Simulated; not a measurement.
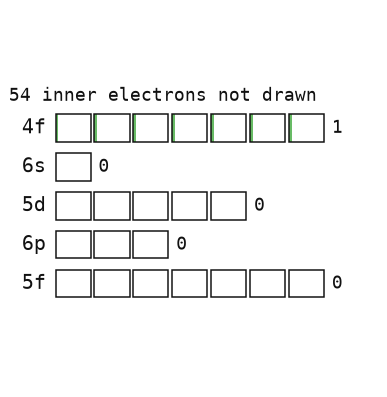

Figure 1. The outer shells as the input fills them: a box for each of the 2l + 1 orbitals, shaded by the share of the shell that is filled, with the electron count at the right.

## Atomic calculation, with input and output: Ce³⁺

- system: the cerium ion Ce³⁺ in the configuration [Xe] 4f1 (open shells shared over both j by 2j + 1).
- method: Dirac Kohn-Sham, LDA (Slater exchange, Perdew-Wang correlation), spin-unpolarised, spherical densities, finite nucleus (the in-house radial solver)

**Results in brief**

- outcome: converged
- total energy: −8856.8299 hartree
- kinetic energy: 9498.9779 hartree
- electron–nucleus energy: −21530.9393 hartree
- Hartree energy: 3377.8884 hartree
- exchange–correlation energy: −202.756819 hartree
- radius at density 0.001 e/bohr³: 3.46 bohr
- SCF iterations: 14
- hardware: 1 CPU thread, shared host

**Input file**
```
Z 58
configuration [Xe] 4f1 6s0 5d0 6p0 5f0
relativity Dirac
functional lda,pw
spin unpolarised
j_filling average
nucleus finite rms 4.8771 fm
c 137.035999084
```

Energies in input and log are in hartree, lengths in bohr (the nuclear radius in fm).

**Output**
```
1s1/2   1   2.0000       -1477.82789757
2s1/2   1   2.0000        -237.30590931
2p1/2   1   2.0000        -224.21472888
2p3/2   1   4.0000        -207.82384816
3s1/2   1   2.0000         -51.76666569
3p1/2   1   2.0000         -46.20786439
3p3/2   1   4.0000         -42.98837735
3d3/2   1   4.0000         -33.22714140
3d5/2   1   6.0000         -32.53495478
4s1/2   1   2.0000         -11.15240664
4p1/2   1   2.0000          -9.08742606
4p3/2   1   4.0000          -8.39072508
4d3/2   1   4.0000          -4.99326766
4d5/2   1   6.0000          -4.87123560
4f5/2   1   0.4286          -1.07179427
4f7/2   1   0.5714          -1.05911654
5s1/2   1   2.0000          -2.34594618
5p1/2   1   2.0000          -1.76850358
5p3/2   1   4.0000          -1.66030856
6s1/2   1   0.0000          -0.75990974
5d3/2   1   0.0000          -0.88128238
5d5/2   1   0.0000          -0.86939966
6p1/2   1   0.0000          -0.60243240
6p3/2   1   0.0000          -0.57947140
5f5/2   1   0.0000          -0.33619310
5f7/2   1   0.0000          -0.33543810
Etot -8856.829891992213
Ekin 9498.977854430665
Encl -21530.9393474748
Eh 3377.888420061665
Exc -202.75681900974212
err 1.0446048145438694e-09
it 14
```

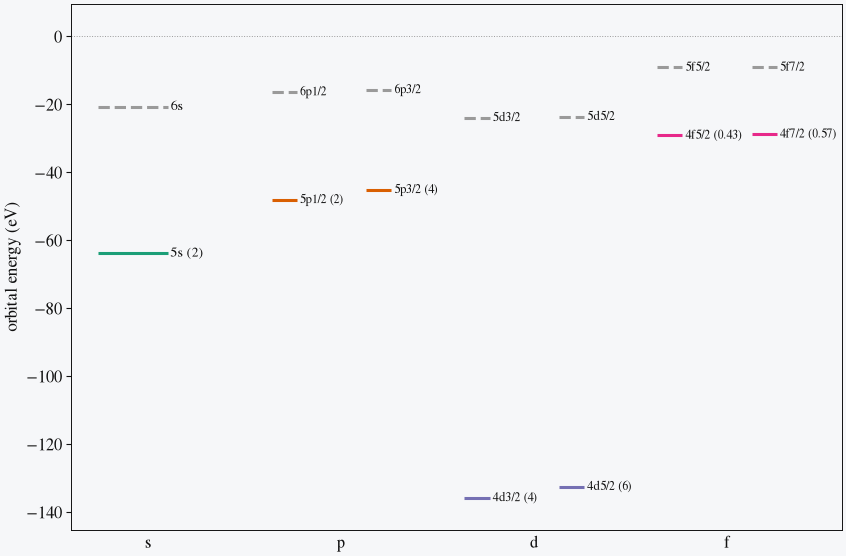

Figure 2. The outer levels are drawn by angular momentum (occupations in brackets, the lower j at the left of each column, empty levels dashed). The highest occupied level is 4f7/2 at −28.8 eV. The highest 4 occupied levels, from the top down, are 4f7/2 (−28.8 eV), 4f5/2 (−29.2 eV), 5p3/2 (−45.2 eV), 5p1/2 (−48.1 eV). The lowest empty level drawn is 5d3/2 at −24.0 eV. Spin-orbit splittings: 5f 0.0205 eV, 6p 0.625 eV, 5d 0.323 eV, 4f 0.345 eV.

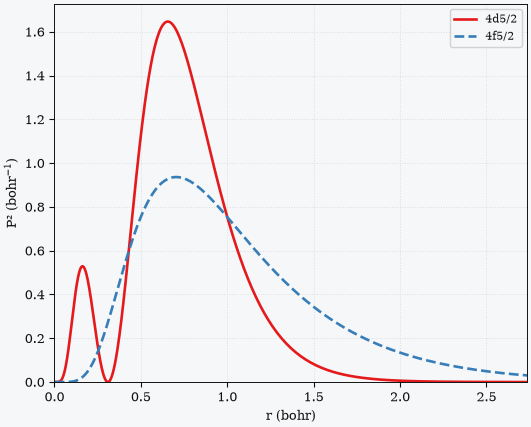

Figure 3. The radial probability densities P² (large components) of 4d5/2 and 4f5/2. 4d5/2: outer maximum at 0.656 bohr, ⟨r⟩ = 0.749 bohr, 1 node, eigenvalue −132.6 eV; 4f5/2: outer maximum at 0.705 bohr, ⟨r⟩ = 1.05 bohr, 0 nodes, eigenvalue −29.2 eV.

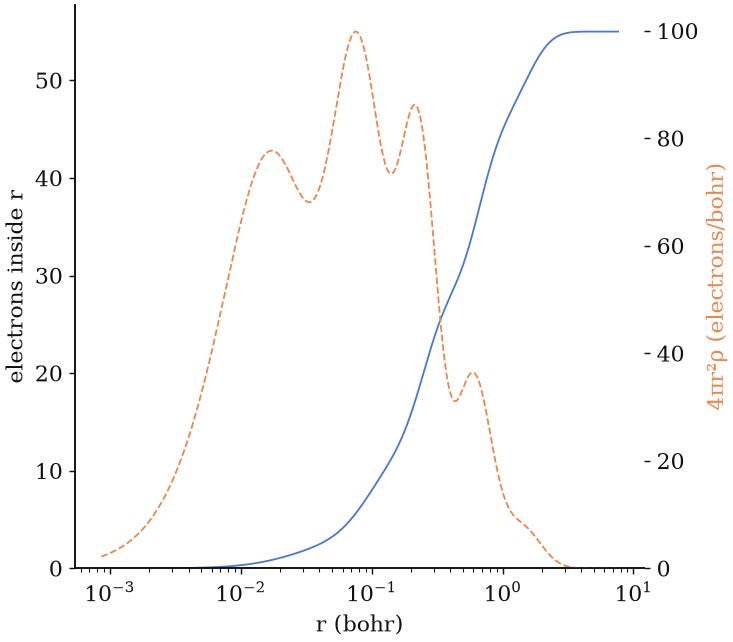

Figure 4. The number of electrons inside radius r (solid) and the radial density 4πr²ρ (dashed). The count levels off at 55 electrons. Half of them lie within 0.387 bohr, 90 % within 1.45 bohr and 99 % within 2.58 bohr. The radial density has minima at 0.0334, 0.141 and 0.435 bohr, where the count stands at 2.0, 11.2 and 29.0; these part the shells that the density resolves.

The run behind this took 0.22 s of wall time on one thread (processor not recorded).
